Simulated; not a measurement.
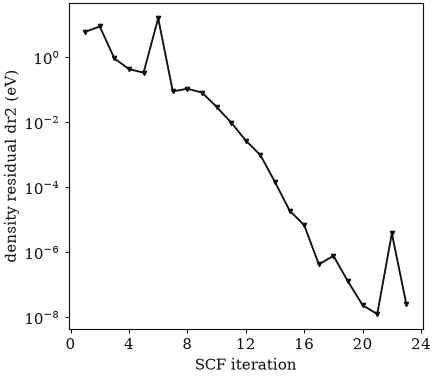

The plot shows the SCF iterations of a calculation: density residual dr2. dr2 is the charge part; the magnetisation has a residual of its own.

Program: an electronic-structure code.

```
crystal:
  lattice:
    - [4.88299911, 0.0, 0.0]
    - [-2.44149956, 4.22880128, 0.0]
    - [0.0, 0.0, 3.967]
  atoms:
    - { symbol: Ni, position: [0.33333333, 0.66666667, 0.0] }
    - { symbol: Ni, position: [0.66666667, 0.33333333, 0.0] }
    - { symbol: "Y", position: [0.0, 0.0, 0.0] }
    - { symbol: Ni, position: [0.5, 0.0, 0.5] }
    - { symbol: Ni, position: [0.5, 0.5, 0.5], spin: 2.0 }
    - { symbol: Ni, position: [0.0, 0.5, 0.5] }
magnetization:
  spin_polarized: true
hamiltonian:
  xc: pbe
  pseudopotentials: { kind: paw }
basis:
  ecutwfc: 420
kpoints:
  mp_grid: { grid: [6, 6, 6] }
scf:
  occupations: { method: gaussian, width: 0.1 }
  lower_state_search: "off"
output:
  forces: true
  stress: true
```

> Did the calculation converge?

It converged, after 23 iterations. The residual falls unevenly and jumps up by a factor of two or more twice on the way down, most sharply at step 22 (by a factor of about 300). The program keeps the magnetisation out of the quasi-Newton mixer until iteration 4 and then restarts the mixer with it.

> Read the residual at the first and at the last step drawn.

It starts near 6 and ends near 2 × 10⁻⁸ eV.

Time and hardware: the run behind this (6 atoms in its input) needed 67 s of wall time on 2 threads (processor not recorded). The program was a development build.
